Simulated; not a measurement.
# Run report: C2H12BNSi2, geometry relaxation (part 1 of 4)

System: C2H12BNSi2.
Method: RKS PBE0-D4/def2-TZVP.

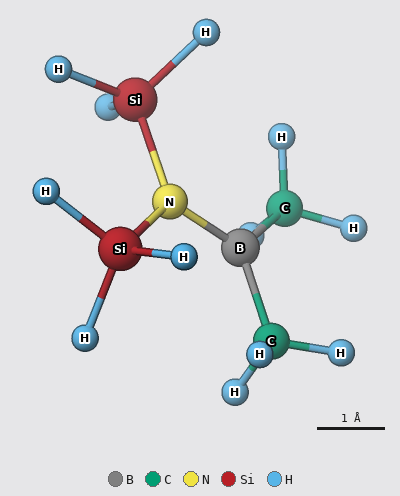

Fig. 1: The starting structure (ball-and-stick view, seen at a tilt).

### Key numbers

- outcome: converged
- total energy: −20183.9934 eV
- mean-field energy: −20183.5846 eV
- dispersion energy: −0.4089 eV
- SCF solution under orbital rotations: stable
- largest force (length of the vector) at the end: 0.003 eV/Å
- dipole moment: 0.45 D
- hardware: 4 CPU threads and a GPU, shared host
- wall time: 69 s (CPU time 99 s)
- peak memory: 1.2 GiB

### The input
```yaml
crystal:
  periodic: [false, false, false]
  atoms:
    - {symbol: B, position_ang: [-0.909015, -0.024701, -0.258147]}
    - {symbol: C, position_ang: [-1.052220, -0.821898, -1.612994]}
    - {symbol: C, position_ang: [-1.795789, -0.458592, 0.973516]}
    - {symbol: N, position_ang: [-0.047559, 1.121947, -0.171556]}
    - {symbol: Si, position_ang: [0.877421, 1.602502, -1.575697]}
    - {symbol: Si, position_ang: [0.041605, 2.010847, 1.331796]}
    - {symbol: H, position_ang: [-0.191919, -0.769023, -2.285817]}
    - {symbol: H, position_ang: [-1.907104, -0.415300, -2.169562]}
    - {symbol: H, position_ang: [-1.275750, -1.877214, -1.439865]}
    - {symbol: H, position_ang: [-2.783000, 0.012639, 0.877214]}
    - {symbol: H, position_ang: [-1.972781, -1.536634, 0.984915]}
    - {symbol: H, position_ang: [-1.411526, -0.173096, 1.956590]}
    - {symbol: H, position_ang: [1.868237, 0.559116, -1.949344]}
    - {symbol: H, position_ang: [-0.008126, 1.851855, -2.741948]}
    - {symbol: H, position_ang: [1.606835, 2.853451, -1.251441]}
    - {symbol: H, position_ang: [0.922499, 3.187769, 1.129432]}
    - {symbol: H, position_ang: [-1.301169, 2.483709, 1.755920]}
    - {symbol: H, position_ang: [0.612409, 1.172602, 2.418753]}
basis:
  gaussian: {orbitals: def2-TZVP}
hamiltonian: {xc: pbe0, dispersion: d4}
relax: {f_tol: 0.005, max_steps: 200}
```

Launch command:
```bash
dft run in.yaml --threads 4 --pin off --events-out ev --progress --plain --max-ram 66560MiB --backend cuda --devices 0, --max-vram 37GiB
```

### The program's output
```
Functional definition: PBE0
  name "PBE0"
  cite "Adamo & Barone, J. Chem. Phys. 110, 6158 (1999) doi:10.1063/1.478522"
  cite "Perdew, Burke & Ernzerhof, Phys. Rev. Lett. 77, 3865 (1996) doi:10.1103/PhysRevLett.77.3865"
  parent pbe
  parameter a = 0.25
  parameter kappa = 0.804
  parameter beta = 0.06672455060314922
  exchange = (1 - a)*pbe_x(kappa = kappa, mu = beta*pi^2/3) + a*exact_x
  correlation = pbe_c(beta = beta)
1748 factors; their error is unknown
mean field evaluation 1: about -20170.0469 eV, gradient 8.0e1 eV
mean field evaluation 2: about -20156.6898 eV, gradient 1.0e2 eV
mean field evaluation 4: about -20183.4178 eV, gradient 6.4e0 eV
mean field evaluation 8: about -20183.5081 eV, gradient 3.4e-1 eV
mean field evaluation 16: about -20183.5669 eV, gradient 2.3e-4 eV
mean field -20183.56686648 eV, -741.7324014300 hartree, gradient 1.9e-5 eV, S^2 0.000000; 0 other end points of the search recorded, 0 dependent functions left out
the calculation of the forces begins
reference -20183.56690778 eV, -741.7324029480 hartree; 32, 32 occupied and 238, 238 virtual orbitals, 1748 factors
relax step   1: F+E_penalty+E_count = -20183.97601765 eV  Δ(F+E_penalty+E_count) = +0.000e0 eV  max|allowed force component| = 3.520e-2 eV/Å  Δτ_max = 0.0000 Å  (28 SCF iters, accepted)
these checks for a lower state are left out or cut short: starts, cluster_reference, orbital_swaps, neighbouring_geometries, increment
1748 factors; their error is unknown
mean field -20183.56710563 eV, -741.7324102187 hartree, gradient 1.7e-5 eV, S^2 0.000000; 0 other end points of the search recorded, 0 dependent functions left out
[... from here on the field's lines of each further geometry are left out, up to the last ...]
relax step   2: F+E_penalty+E_count = -20183.97616857 eV  Δ(F+E_penalty+E_count) = -1.509e-4 eV  max|allowed force component| = 2.394e-2 eV/Å  Δτ_max = 0.0044 Å  (31 SCF iters, accepted)
relax step   3: F+E_penalty+E_count = -20183.97628243 eV  Δ(F+E_penalty+E_count) = -1.139e-4 eV  max|allowed force component| = 1.226e-2 eV/Å  Δτ_max = 0.0055 Å  (31 SCF iters, accepted)
relax step   4: F+E_penalty+E_count = -20183.97643317 eV  Δ(F+E_penalty+E_count) = -1.507e-4 eV  max|allowed force component| = 1.078e-2 eV/Å  Δτ_max = 0.0134 Å  (30 SCF iters, accepted)
relax step   5: F+E_penalty+E_count = -20183.97656476 eV  Δ(F+E_penalty+E_count) = -1.316e-4 eV  max|allowed force component| = 1.850e-2 eV/Å  Δτ_max = 0.0174 Å  (30 SCF iters, accepted)
relax step   6: F+E_penalty+E_count = -20183.97671644 eV  Δ(F+E_penalty+E_count) = -1.517e-4 eV  max|allowed force component| = 2.643e-2 eV/Å  Δτ_max = 0.0308 Å  (29 SCF iters, accepted)
relax step   7: F+E_penalty+E_count = -20183.97681982 eV  Δ(F+E_penalty+E_count) = -1.034e-4 eV  max|allowed force component| = 2.636e-2 eV/Å  Δτ_max = 0.0099 Å  (30 SCF iters, accepted)
relax step   8: F+E_penalty+E_count = -20183.97700146 eV  Δ(F+E_penalty+E_count) = -1.816e-4 eV  max|allowed force component| = 3.113e-2 eV/Å  Δτ_max = 0.0342 Å  (29 SCF iters, accepted)
relax step   9: F+E_penalty+E_count = -20183.97707327 eV  Δ(F+E_penalty+E_count) = -7.181e-5 eV  max|allowed force component| = 3.537e-2 eV/Å  Δτ_max = 0.0201 Å  (30 SCF iters, accepted)
relax step  10: F+E_penalty+E_count = -20183.97713560 eV  Δ(F+E_penalty+E_count) = -6.233e-5 eV  max|allowed force component| = 3.022e-2 eV/Å  Δτ_max = 0.0091 Å  (30 SCF iters, accepted)
relax step  11: F+E_penalty+E_count = -20183.97724448 eV  Δ(F+E_penalty+E_count) = -1.089e-4 eV  max|allowed force component| = 1.684e-2 eV/Å  Δτ_max = 0.0170 Å  (30 SCF iters, accepted)
relax step  12: F+E_penalty+E_count = -20183.97731489 eV  Δ(F+E_penalty+E_count) = -7.041e-5 eV  max|allowed force component| = 1.227e-2 eV/Å  Δτ_max = 0.0153 Å  (30 SCF iters, accepted)
relax step  13: F+E_penalty+E_count = -20183.97737026 eV  Δ(F+E_penalty+E_count) = -5.537e-5 eV  max|allowed force component| = 1.264e-2 eV/Å  Δτ_max = 0.0281 Å  (29 SCF iters, accepted)
relax step  14: F+E_penalty+E_count = -20183.97740715 eV  Δ(F+E_penalty+E_count) = -3.689e-5 eV  max|allowed force component| = 8.079e-3 eV/Å  Δτ_max = 0.0163 Å  (30 SCF iters, accepted)
relax step  15: F+E_penalty+E_count = -20183.97742386 eV  Δ(F+E_penalty+E_count) = -1.671e-5 eV  max|allowed force component| = 1.114e-2 eV/Å  Δτ_max = 0.0206 Å  (29 SCF iters, accepted)
relax step  16: F+E_penalty+E_count = -20183.97744023 eV  Δ(F+E_penalty+E_count) = -1.638e-5 eV  max|allowed force component| = 3.342e-3 eV/Å  Δτ_max = 0.0051 Å  (31 SCF iters, accepted)
relax step  17: F+E_penalty+E_count = -20183.97744728 eV  Δ(F+E_penalty+E_count) = -7.049e-6 eV  max|allowed force component| = 5.358e-3 eV/Å  Δτ_max = 0.0125 Å  (30 SCF iters, accepted)
relax step  18: F+E_penalty+E_count = -20183.97742680 eV  Δ(F+E_penalty+E_count) = +2.048e-5 eV  max|allowed force component| = 1.722e-2 eV/Å  Δτ_max = 0.0286 Å  (29 SCF iters, rejected (line search))
relax step  19: F+E_penalty+E_count = -20183.97745370 eV  Δ(F+E_penalty+E_count) = -6.422e-6 eV  max|allowed force component| = 5.232e-3 eV/Å  Δτ_max = 0.0139 Å  (30 SCF iters, accepted)
relax step  20: F+E_penalty+E_count = -20183.97745709 eV  Δ(F+E_penalty+E_count) = -3.390e-6 eV  max|allowed force component| = 8.740e-3 eV/Å  Δτ_max = 0.0201 Å  (30 SCF iters, accepted)
relax step  21: F+E_penalty+E_count = -20183.97746141 eV  Δ(F+E_penalty+E_count) = -4.315e-6 eV  max|allowed force component| = 5.385e-3 eV/Å  Δτ_max = 0.0013 Å  (22 SCF iters, accepted)
relax step  22: F+E_penalty+E_count = -20183.97746865 eV  Δ(F+E_penalty+E_count) = -7.240e-6 eV  max|allowed force component| = 3.354e-3 eV/Å  Δτ_max = 0.0061 Å  (31 SCF iters, accepted)
relax step  23: F+E_penalty+E_count = -20183.96900775 eV  Δ(F+E_penalty+E_count) = +8.461e-3 eV  max|allowed force component| = 4.662e-1 eV/Å  Δτ_max = 0.1960 Å  (28 SCF iters, rejected (line search))
relax step  24: F+E_penalty+E_count = -20183.97748755 eV  Δ(F+E_penalty+E_count) = -1.890e-5 eV  max|allowed force component| = 1.830e-2 eV/Å  Δτ_max = 0.0121 Å  (30 SCF iters, accepted)
relax step  25: F+E_penalty+E_count = -20183.97792517 eV  Δ(F+E_penalty+E_count) = -4.376e-4 eV  max|allowed force component| = 6.296e-2 eV/Å  Δτ_max = 0.0631 Å  (29 SCF iters, accepted)
relax step  26: F+E_penalty+E_count = -20183.97199551 eV  Δ(F+E_penalty+E_count) = +5.930e-3 eV  max|allowed force component| = 4.041e-1 eV/Å  Δτ_max = 0.1498 Å  (28 SCF iters, rejected (line search))
relax step  27: F+E_penalty+E_count = -20183.96684198 eV  Δ(F+E_penalty+E_count) = +1.108e-2 eV  max|allowed force component| = 3.790e-1 eV/Å  Δτ_max = 0.0595 Å  (31 SCF iters, rejected (line search))
relax step  28: F+E_penalty+E_count = -20183.97865851 eV  Δ(F+E_penalty+E_count) = -7.333e-4 eV  max|allowed force component| = 1.266e-2 eV/Å  Δτ_max = 0.0290 Å  (30 SCF iters, accepted)
relax step  29: F+E_penalty+E_count = -20183.97962520 eV  Δ(F+E_penalty+E_count) = -9.667e-4 eV  max|allowed force component| = 1.365e-1 eV/Å  Δτ_max = 0.0718 Å  (30 SCF iters, accepted)
relax step  30: F+E_penalty+E_count = -20183.98053016 eV  Δ(F+E_penalty+E_count) = -9.050e-4 eV  max|allowed force component| = 1.871e-1 eV/Å  Δτ_max = 0.0595 Å  (29 SCF iters, accepted)
relax step  31: F+E_penalty+E_count = -20183.98268356 eV  Δ(F+E_penalty+E_count) = -2.153e-3 eV  max|allowed force component| = 1.130e-1 eV/Å  Δτ_max = 0.0319 Å  (30 SCF iters, accepted)
relax step  32: F+E_penalty+E_count = -20183.98610552 eV  Δ(F+E_penalty+E_count) = -3.422e-3 eV  max|allowed force component| = 1.023e-1 eV/Å  Δτ_max = 0.0975 Å  (28 SCF iters, accepted)
relax step  33: F+E_penalty+E_count = -20183.97542672 eV  Δ(F+E_penalty+E_count) = +1.068e-2 eV  max|allowed force component| = 4.626e-1 eV/Å  Δτ_max = 0.1533 Å  (28 SCF iters, rejected (line search))
relax step  34: F+E_penalty+E_count = -20183.98842360 eV  Δ(F+E_penalty+E_count) = -2.318e-3 eV  max|allowed force component| = 7.772e-2 eV/Å  Δτ_max = 0.0766 Å  (30 SCF iters, accepted)
relax step  35: F+E_penalty+E_count = -20183.99105122 eV  Δ(F+E_penalty+E_count) = -2.628e-3 eV  max|allowed force component| = 4.300e-2 eV/Å  Δτ_max = 0.0873 Å  (30 SCF iters, accepted)
relax step  36: F+E_penalty+E_count = -20183.99107864 eV  Δ(F+E_penalty+E_count) = -2.742e-5 eV  max|allowed force component| = 1.395e-1 eV/Å  Δτ_max = 0.0742 Å  (30 SCF iters, accepted)
relax step  37: F+E_penalty+E_count = -20183.99209540 eV  Δ(F+E_penalty+E_count) = -1.017e-3 eV  max|allowed force component| = 3.529e-2 eV/Å  Δτ_max = 0.0183 Å  (31 SCF iters, accepted)
relax step  38: F+E_penalty+E_count = -20183.99254154 eV  Δ(F+E_penalty+E_count) = -4.461e-4 eV  max|allowed force component| = 7.114e-3 eV/Å  Δτ_max = 0.0280 Å  (30 SCF iters, accepted)
relax step  39: F+E_penalty+E_count = -20183.99296881 eV  Δ(F+E_penalty+E_count) = -4.273e-4 eV  max|allowed force component| = 4.341e-2 eV/Å  Δτ_max = 0.0677 Å  (30 SCF iters, accepted)
relax step  40: F+E_penalty+E_count = -20183.99301059 eV  Δ(F+E_penalty+E_count) = -4.178e-5 eV  max|allowed force component| = 6.947e-2 eV/Å  Δτ_max = 0.0330 Å  (30 SCF iters, accepted)
relax step  41: F+E_penalty+E_count = -20183.99326819 eV  Δ(F+E_penalty+E_count) = -2.576e-4 eV  max|allowed force component| = 1.720e-2 eV/Å  Δτ_max = 0.0037 Å  (31 SCF iters, accepted)
relax step  42: F+E_penalty+E_count = -20183.99334690 eV  Δ(F+E_penalty+E_count) = -7.872e-5 eV  max|allowed force component| = 1.342e-3 eV/Å  Δτ_max = 0.0120 Å  (31 SCF iters, accepted)
relax step  43: F+E_penalty+E_count = -20183.99338485 eV  Δ(F+E_penalty+E_count) = -3.794e-5 eV  max|allowed force component| = 1.010e-2 eV/Å  Δτ_max = 0.0158 Å  (30 SCF iters, accepted)
relax step  44: F+E_penalty+E_count = -20183.99339439 eV  Δ(F+E_penalty+E_count) = -9.546e-6 eV  max|allowed force component| = 5.394e-3 eV/Å  Δτ_max = 0.0080 Å  (31 SCF iters, accepted)
the calculation of the forces begins
reference -20183.58457455 eV, -741.7330521899 hartree; 32, 32 occupied and 238, 238 virtual orbitals, 1748 factors
relax step  45: F+E_penalty+E_count = -20183.99339812 eV  Δ(F+E_penalty+E_count) = -3.733e-6 eV  max|allowed force component| = 2.781e-3 eV/Å  Δτ_max = 0.0037 Å  (23 SCF iters, accepted)
```

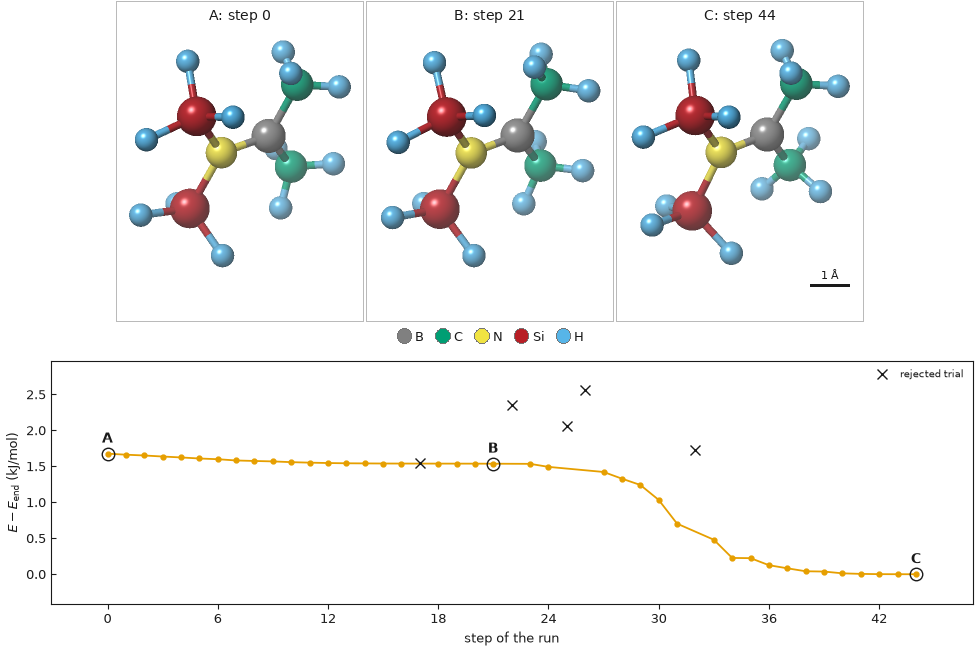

Fig. 2: Frames of the relaxation (ball-and-stick view, seen at a tilt) above the curves, on which the letters mark them (the first geometry is step 0 here and step 1 in the log).

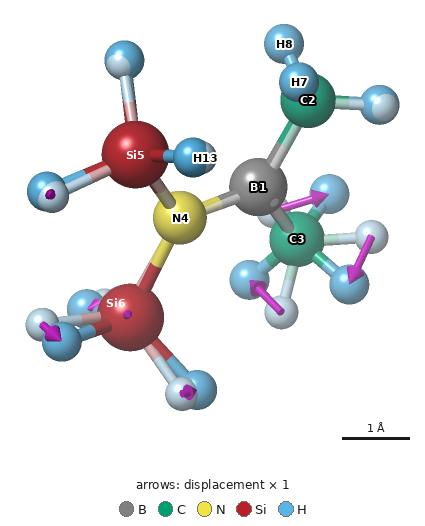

Fig. 3: Start (faint) and end (solid) with the displacements as pink arrows, at true length (ball-and-stick view, seen at a tilt). The two geometries are laid on each other by the best rigid fit. After 44 geometry steps the energy has fallen by 1.68 kJ/mol. Largest force component: 0.035 eV/Å at the start, 0.0028 eV/Å at the end. The line search rejected the trial steps at points 17, 22, 25, 26, 32 (counted from 0) and went back. The largest move after the best rigid fit is that of H10, 0.90 Å. Largest moves by element: H 0.90 Å, Si 0.12 Å, B 0.07 Å, C 0.06 Å, N 0.01 Å. Among the contacts that change: C3–H11 1.093 → 1.098 Å, C3–H10 1.098 → 1.093 Å. Among the angles that change: B1–C3–H11 111.7° → 108.7°, B1–C3–H10 108.6° → 111.2°. (Atoms are counted from 1 in the order of the input.)

```
1748 factors; their error is unknown
mean field -20183.58453340 eV, -741.7330506775 hartree, gradient 2.0e-5 eV, S^2 0.000000; 1 other end points of the search recorded, 0 dependent functions left out
the calculation of the forces begins
reference -20183.58457455 eV, -741.7330521899 hartree; 32, 32 occupied and 238, 238 virtual orbitals, 1748 factors
Total energy: -20183.99343928 eV, -741.7480776914 hartree
Atom 0 at    -0.959893     0.018610    -0.278754 Å, force     0.001999     0.002525    -0.000573 eV/Å
Atom 1 at    -1.099260    -0.788743    -1.627073 Å, force    -0.000703    -0.000557    -0.001855 eV/Å
Atom 2 at    -1.843905    -0.424270     0.950672 Å, force    -0.000544    -0.000571    -0.001191 eV/Å
Atom 3 at    -0.053422     1.126149    -0.173818 Å, force    -0.001405    -0.001082     0.002781 eV/Å
Atom 4 at     0.838835     1.644191    -1.585506 Å, force    -0.000686    -0.000280    -0.001259 eV/Å
Atom 5 at     0.140928     1.935001     1.364264 Å, force    -0.000048    -0.000966    -0.000634 eV/Å
Atom 6 at    -0.229038    -0.764991    -2.288737 Å, force    -0.000759    -0.000217     0.000187 eV/Å
Atom 7 at    -1.940633    -0.375632    -2.198763 Å, force     0.000897    -0.000421     0.000852 eV/Å
Atom 8 at    -1.349334    -1.836046    -1.437052 Å, force     0.000395     0.000915     0.000192 eV/Å
Atom 9 at    -2.799311    -0.840891     0.620339 Å, force    -0.000344    -0.000075    -0.000230 eV/Å
Atom 10 at    -1.327564    -1.235287     1.480626 Å, force     0.000823    -0.000817     0.000625 eV/Å
Atom 11 at    -2.053253     0.351587     1.692052 Å, force    -0.000214     0.000968     0.000964 eV/Å
Atom 12 at     1.885040     0.659032    -1.967404 Å, force    -0.000029     0.000011     0.000139 eV/Å
Atom 13 at    -0.071955     1.838756    -2.741906 Å, force     0.000273    -0.000019     0.000060 eV/Å
Atom 14 at     1.495213     2.938311    -1.272845 Å, force     0.000444    -0.000078     0.000065 eV/Å
Atom 15 at     1.298216     2.858878     1.261782 Å, force    -0.000323     0.000528    -0.000101 eV/Å
Atom 16 at    -1.066806     2.722128     1.728559 Å, force     0.000278     0.000142    -0.000188 eV/Å
Atom 17 at     0.409189     0.953196     2.445329 Å, force    -0.000054    -0.000006     0.000165 eV/Å
Dipole moment:    -0.059009    -0.071946    -0.006840 e Å
```

### Trajectory as extended XYZ (Å, eV, eV/Å), 45 frames, from step=1 to step=45
```
18
Properties=species:S:1:pos:R:3:forces:R:3 step=1 energy=-20183.97602
B    -0.9090   -0.0247   -0.2581   -0.0031   0.0349  -0.0060
C    -1.0522   -0.8219   -1.6130    0.0036  -0.0117  -0.0027
C    -1.7958   -0.4586    0.9735    0.0008  -0.0103   0.0071
N    -0.0476    1.1219   -0.1716   -0.0085  -0.0352   0.0027
Si    0.8774    1.6025   -1.5757    0.0114  -0.0043  -0.0013
Si    0.0416    2.0108    1.3318    0.0084  -0.0026   0.0076
H    -0.1919   -0.7690   -2.2858   -0.0047   0.0033  -0.0046
H    -1.9071   -0.4153   -2.1696    0.0042  -0.0013   0.0030
H    -1.2757   -1.8772   -1.4399   -0.0010   0.0014   0.0004
H    -2.7830    0.0126    0.8772    0.0050  -0.0017   0.0001
H    -1.9728   -1.5366    0.9849   -0.0006   0.0012  -0.0012
H    -1.4115   -0.1731    1.9566   -0.0061   0.0040   0.0005
H     1.8682    0.5591   -1.9493   -0.0012   0.0073  -0.0063
H    -0.0081    1.8519   -2.7419   -0.0011   0.0027   0.0002
H     1.6068    2.8535   -1.2514   -0.0012   0.0005  -0.0015
H     0.9225    3.1878    1.1294   -0.0017   0.0008   0.0006
H    -1.3012    2.4837    1.7559   -0.0006   0.0025  -0.0014
H     0.6124    1.1726    2.4188   -0.0036   0.0084   0.0026
18
Properties=species:S:1:pos:R:3:forces:R:3 step=2 energy=-20183.97617
B    -0.9105   -0.0236   -0.2587    0.0239  -0.0026   0.0072
C    -1.0529   -0.8222   -1.6131   -0.0041   0.0031  -0.0041
C    -1.7964   -0.4589    0.9733   -0.0054   0.0037   0.0005
N    -0.0445    1.1191   -0.1703   -0.0139  -0.0146  -0.0018
Si    0.8786    1.6019   -1.5752    0.0081   0.0005  -0.0043
Si    0.0428    2.0103    1.3321    0.0048   0.0021   0.0075
H    -0.1941   -0.7677   -2.2876   -0.0021   0.0023  -0.0009
H    -1.9091   -0.4173   -2.1686   -0.0015  -0.0024  -0.0012
H    -1.2747   -1.8778   -1.4392    0.0003   0.0016   0.0018
H    -2.7843    0.0103    0.8759   -0.0021  -0.0021   0.0008
H    -1.9716   -1.5372    0.9851    0.0013   0.0011  -0.0017
H    -1.4141   -0.1716    1.9566   -0.0021   0.0023  -0.0010
H     1.8700    0.5609   -1.9530   -0.0009   0.0023  -0.0026
H    -0.0083    1.8530   -2.7401   -0.0029   0.0008   0.0016
H     1.6072    2.8534   -1.2510   -0.0003  -0.0004   0.0015
H     0.9231    3.1876    1.1293    0.0004  -0.0008  -0.0013
H    -1.3003    2.4843    1.7540   -0.0016   0.0002  -0.0031
H     0.6121    1.1754    2.4222   -0.0019   0.0028   0.0011
```

Hardware: one NVIDIA H100 GPU, with 4 threads of AMD EPYC 7R13. The machine and GPU were shared with other jobs. The program was a development build.
